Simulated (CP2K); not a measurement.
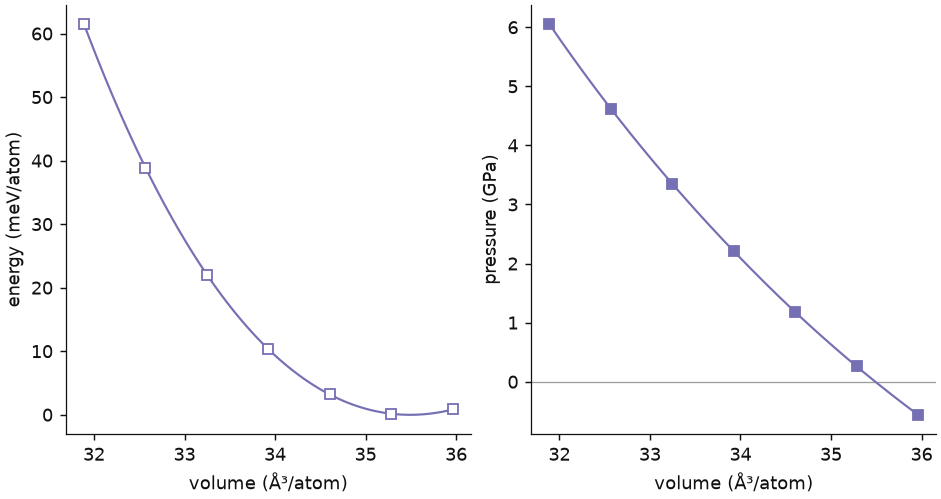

The picture above shows the energy and pressure against volume for Te, space group P3_121 (No. 152).

Cell as given: a = 4.454 Å, b = 4.454 Å, c = 5.924 Å, α = 90.00°, β = 90.00°, γ = 120.00°; 3 atoms.

How it was computed, with CP2K 2026.2: DFT in Gaussian orbitals with a plane-wave density, no spin polarisation; energies at scaled volumes of the given cell, shape and fractions fixed, counted from the fit's minimum, third-order Birch-Murnaghan fit. Level: PBE.

- k mesh: 7×7×5
- occupations: Fermi–Dirac
- smearing width: 0.05 eV
- potentials: GTH PBE with UZH TZVP basis
- density cutoff: 6123 eV
- program settings: ngrids 5, basis sets Te TZVP-MOLOPT-PBE-GTH-q6, cutoff ry 450 Ry, rel cutoff ry 60 Ry

### How stiff is the solid, and where is its volume at rest?

A third-order Birch–Murnaghan fit gives V0 = 35.49 Å³/atom, B0 = 44 GPa and B′ = 4.7.

### Read off the course of the pressure.

It falls from 6.05 GPa at volume 31.89 Å³/atom to −0.56 GPa at 35.96 Å³/atom, and changes sign near 35.50 Å³/atom.

Keep in mind: shape and atomic fractions are frozen while scaling, which makes layered, chain and framework solids too stiff.

Timing: the PBE equation of state behind this (3 atoms in its input) took 61 s of wall time on one thread of Arm Neoverse V1. The host was shared with other jobs.
